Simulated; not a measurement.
# V_C (site 1) in SiC (P6_3mc), charge 0, part 2 of 2

Wanted: the geometry of V_C (site 1) at charge 0 in SiC (P6_3mc), and the states that it brings. We take a cell of 108 host atoms with 1 C taken out.

Plane-wave PAW DFT, r2SCAN; relaxation and single points of a defect supercell.

So far: The structure; Relaxation, r2SCAN.

### Step 3. Levels and charges at this geometry

Level of this step: plane-wave PAW DFT, r2SCAN; single point of a neutral defect supercell on the structure relaxed with r2SCAN; PAW set soft_1.

The relaxed structure is kept and the sampling changed to a 2×2×2 shifted mesh. This run also reports how far each state near the gap is spread.

The sampling is now a 2×2×2 shifted mesh.

Contents of q0.point/input.yaml:

```yaml
crystal:
  checkpoint: "../q0.relax.run"
  host: checkpoint
basis:
  ecutwfc: 500
  xc_grid: 2
hamiltonian:
  xc: r2scan
  pseudopotentials: { kind: paw, paw: { folder: soft_1 } }
kpoints:
  mp_grid: { grid: [2, 2, 2], shift: [0.5, 0.5, 0.5] }
scf:
  occupations: { method: fermi_dirac, width: 0.01 }
  max_iter: 80
output:
  forces: true
  eigenvalues: true
  charged_corrections:
    epsilon: [7.09, 7.09, 7.35]
    static_epsilon: [10.43, 10.43, 10.95]
    defect_position: [0.555556, 0.444444, 0.541528]
  eigenstates: { localisation: true }
  populations: true
  band_densities: [{ bands: [v1, v1] }, { bands: [c1, c1] }]
  write_density: true
  write_potential: true
  volumetric_format: npy
checkpoint:
  read: "../q0.relax.run"
  write: "../q0.point.run"
  compress: false
  write_wavefunctions: false
  write_every: 100000
```

On the command line:

```bash
$ dft run input.yaml --threads 4 --pin off --max-ram 15073MiB --backend cpu --events-out ev --progress --plain --runs-dir out
```

Numbers of over 12 decimals in the logs are rounded to 6 here.

The program printed:

```text
[...]
crystal.checkpoint: the structure is that of <dir>, a `relax` run, at its step 8: its result, under r2scan at a charge of 0 e; 107 atoms read, 0 with a starting moment; crystal.structure_sha256 for this input is
[...]
Crystal: 107 atoms, lattice volume = 1167.076 Å³
Basis set: ecut = 500 eV, 29623 PW (Γ), exchange–correlation on 144×144×240 points (8 copies of the dense FFT grid, shifted against one another)
Bands: 321, of which v1, the nominal top of the filled ones, is band 214 counted from 1 (213 counted from 0)
Symmetry: 1 space group operations
[...]
k-points: 4 of 8 (time reversal used)
[...]
Stability of the state it starts from, as read at its close in the unpolarized treatment: not read negative (Ritz values of 1 − χ₀K, real part plus size of imaginary part, from 0.97 to 1.5, by its mixing steps under no symmetry)
[...]
SCF iter   7: F=-47873.734271 eV  HF=-47873.734271 eV  |F-HF|=7.57e-10  |Δ(HF+E_count)|=   4.71e-8  Δρ=9.10e-7  dr2=1.12e-8  dr2_τ=7.56e-10  ethr=2.34e-11  ⟨swp⟩=14.8  Hψ=8918  notcnv=0
SCF 1 converged in 7 iterations: F = -47873.734271 eV  dr2 = 1.12e-8
[...]
SCF converged after 7 iterations
Free energy (F): -47873.734271 eV
[...]
Internal energy: -47873.734271 eV  (E = F + TS)
E sigma→0 (E₀):  -47873.734271 eV
Fermi energy:    10.587435 eV
[...]
--- Forces (eV/Å), atoms counted from 1 ---
  atom   1  Si     0.03999150    -0.01764753     0.04613156
  atom   2  Si    -0.01006704     0.01484611    -0.00329777
  [... 20 atoms left out ...]
  atom  23  C      0.00555351    -0.02871652    -0.05432184
  [... 21 atoms left out ...]
  atom  45  C      0.00109668    -0.00388070    -0.00991682
  [... 1 atom left out ...]
  atom  47  C     -0.02404257    -0.05553438    -0.00560720
  [... 3 atoms left out ...]
  atom  51  Si    -0.17264650     0.00116011     0.15071148
  [... 1 atom left out ...]
  atom  53  Si    -0.06297399     0.12747593    -0.10267393
  [... 16 atoms left out ...]
  atom  70  C     -0.01937872     0.02238563    -0.03031145
  [... 17 atoms left out ...]
  atom  88  Si     0.05324715     0.08496585    -0.19040427
  [... 5 atoms left out ...]
  atom  94  C      0.03729948    -0.02295151     0.01133199
  [... 5 atoms left out ...]
  atom 100  Si    -0.12949021    -0.07748492    -0.09674812
  [... 2 atoms left out ...]
  atom 103  C      0.04592230     0.03236501    -0.00907622
  [... 4 atoms left out ...]
  max |Σ_I F_I| component: 6.12e-2 eV/Å
--- Band table (eV) ---
[...]
[... further k-points left out ...]
--- Löwdin populations: 107 sites ---
  site symbol       q [e]
     0     Si      2.9620
     1     Si      2.9575
  [... 20 atoms left out ...]
    22      C      4.8995
  [... 21 atoms left out ...]
    44      C      4.8989
  [... 1 atom left out ...]
    46      C      4.9366
  [... 3 atoms left out ...]
    50     Si      3.2919
  [... 1 atom left out ...]
    52     Si      3.2876
  [... 16 atoms left out ...]
    69      C      4.9399
  [... 17 atoms left out ...]
    87     Si      3.2732
  [... 5 atoms left out ...]
    93      C      4.8997
  [... 5 atoms left out ...]
    99     Si      3.2874
  [... 2 atoms left out ...]
   102      C      4.9096
  [... 4 atoms left out ...]
  spilling = 0.010021 (of n_electrons = 428.000000)
--- Band densities, each state counted as filled ---
  window                                       electrons  max residual (eV)  cut levels
  bands: [v1, v1]                               2.000000             2.3e-9           0
  bands: [c1, c1]                               2.000000             3.3e-4           0
```

Wall time 2.9 min (4 threads of Arm Neoverse V2, shared host); peak memory 8.3 GiB; 11 min of CPU time.

Under r2SCAN at a 2×2×2 shifted mesh the largest force component on this structure is 0.19 eV/Å, so it isn't at rest in these settings.

From eigenstates.tsv, first k-point; energies on the run's zero. The participation number counts the atoms that a state is spread over, of 107; bands count from 0.

| spin | band | energy (eV) | occupation | participation | largest share on | share |
| --- | --- | --- | --- | --- | --- | --- |
| both | 208 | 8.094 | 2.00 | 70.3 | C103 | 0.03 |
| both | 209 | 8.225 | 2.00 | 72.5 | C8 | 0.03 |
| both | 210 | 8.266 | 2.00 | 71.7 | C24 | 0.03 |
| both | 211 | 8.334 | 2.00 | 71.0 | C78 | 0.03 |
| both | 212 | 8.445 | 2.00 | 77.1 | C34 | 0.02 |
| both | 213 | 9.730 | 2.00 | 12.7 | Si53 | 0.16 |
| both | 214 | 11.088 | 0.00 | 12.1 | Si88 | 0.19 |
| both | 215 | 11.373 | 0.00 | 16.7 | Si51 | 0.15 |
| both | 216 | 11.639 | 0.00 | 90.2 | Si40 | 0.02 |
| both | 217 | 11.737 | 0.00 | 92.9 | Si51 | 0.03 |
| both | 218 | 11.888 | 0.00 | 87.0 | Si88 | 0.03 |

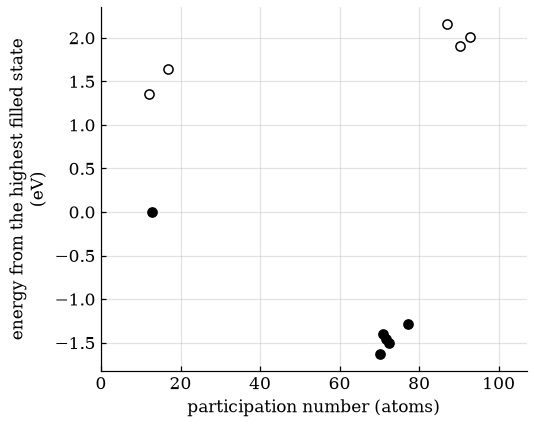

States next to the filling edge at the first k-point: energy against spread. Filled marks are occupied, open marks empty.

Under r2SCAN at the first k-point of a 2×2×2 shifted mesh, the highest filled state is spread over 13 of 107 atoms, and the lowest empty one, 1.36 eV above it, is spread over 12 of 107 atoms.

Valence electrons by atom (Löwdin), nearest atoms first, with the excess over far atoms of the same element, which can also hold differences between inequivalent host sites (the log counts sites from 0):

| atom | distance from the centre (Å) | electrons | excess |
| --- | --- | --- | --- |
| Si100 | 1.85 | 3.287 | 0.315 |
| Si51 | 1.87 | 3.292 | 0.319 |
| Si88 | 1.91 | 3.273 | 0.301 |
| Si53 | 1.93 | 3.288 | 0.315 |
| C45 | 2.98 | 4.899 | -0.049 |
| C103 | 3.01 | 4.910 | -0.038 |
| C94 | 3.03 | 4.900 | -0.048 |
| C23 | 3.06 | 4.900 | -0.048 |

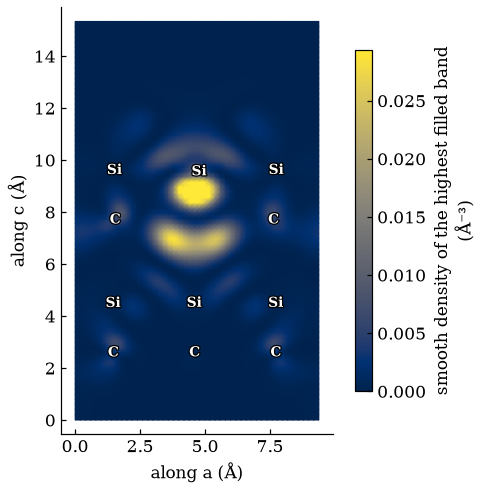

Smooth density of the highest filled band in the ac plane at fractional y = 0.444, through the centre, with atoms of Si and C within 0.45 Å of it.

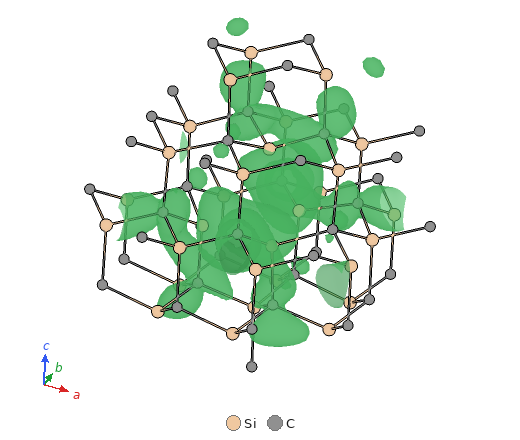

Surface of smooth density of the highest filled band = 0.0085 Å⁻³, which holds about 70 % of the integral of its size. Atoms within 5.5 Å of the centre are drawn.

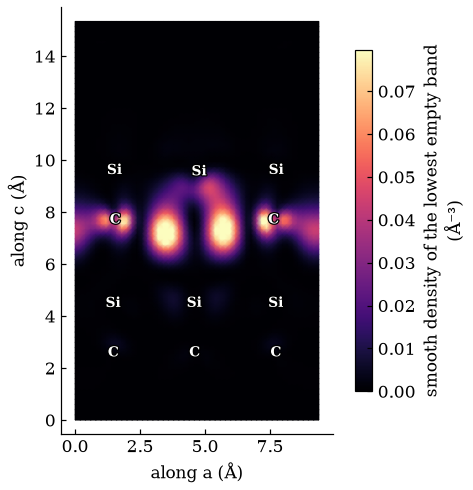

Smooth density of the lowest empty band in the ac plane at fractional y = 0.444, through the centre, with atoms of Si and C within 0.45 Å of it.

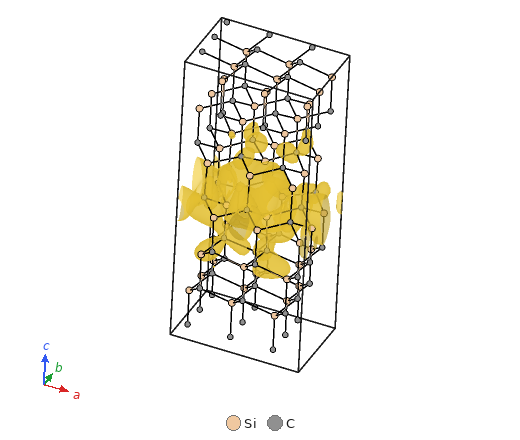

Surface of smooth density of the lowest empty band = 0.0046 Å⁻³, which holds about 70 % of the integral of its size. Bonds to atoms that aren't drawn are left out.

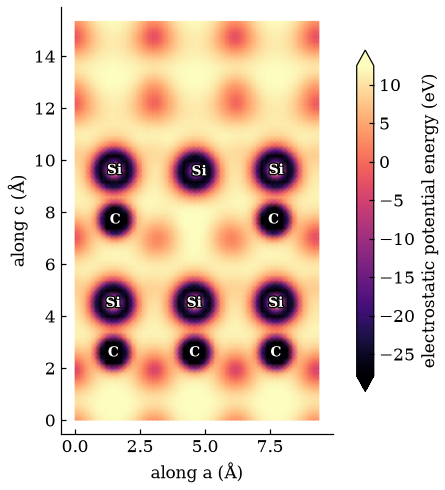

Electrostatic potential energy in the ac plane at fractional y = 0.444, through the centre, with atoms of Si and C within 0.45 Å of it. With pseudopotentials it is smooth inside the atoms' cores, unlike the true potential.

From the caveats of place-levels on the r2SCAN run of this state at a 2×2×2 shifted mesh, each cut to its opening words:

- charge 0: its sublattices stand up to 0.0462 Å off the host's, which by the two runs' forces adds about -0.01 eV to its energy against the host's, and moves the band [...]

### Step 4. Results

| Quantity | Value |
| --- | --- |
| charge | 0 |
| total moment | none, the run has no spin polarisation |
| energy gained in the first finished relaxation of this state as set up | 3.48 eV, from the randomly displaced start |
| largest displacement from the ideal sites | 0.25 Å |
| atoms nearest to the centre | Si 1.85, Si 1.87, Si 1.91, Si 1.93, C 2.98, C 3.01, C 3.03, C 3.06 Å |
| highest filled state at the first k-point | spread over 13 of 107 atoms |
| lowest empty state at the first k-point | 1.36 eV above it, spread over 12 of 107 atoms |

What this shows: At charge 0 the cell relaxes by 3.48 eV from its start (a figure that depends in part on that start) in its first finished relaxation; after the last one (r2SCAN) atoms stand up to 0.25 Å from the ideal sites; at the first k-point the highest filled state is spread over 13 of 107 atoms and the lowest empty one lies 1.36 eV above it. place-levels (r2SCAN) holds charge 0 at 0 μB, and puts (+1/0) at 1.44 eV and (0/−1) at 2.25 eV above the valence top, with a gap of 2.37 eV. The energy fell by 3.476 eV from the randomly displaced start; against the sites as typed, Si51 ends farthest off, by 0.25 Å, once the mean shift is taken out. Limits: r2SCAN makes the gap too small and tends to spread out bound carriers; force components of up to 0.19 eV/Å remain in a run at the final settings.

[Logs are printed without paths, hosts, clocks, repeated set-up lines and the standing remarks that a program may print on its own settings, such as how far it seeks lower states.]

[Hosts, paths, dates, database ids (printed as entryN), source tags and the programs' standing remarks are cut or masked in the printed files.]

[A defect's name tells the site on which it was built; relaxed atoms can leave that site.]

[For some hosts the program warned that the k-mesh of the response run may be too coarse for force constants and the static dielectric constant; such warnings are not shown here.]
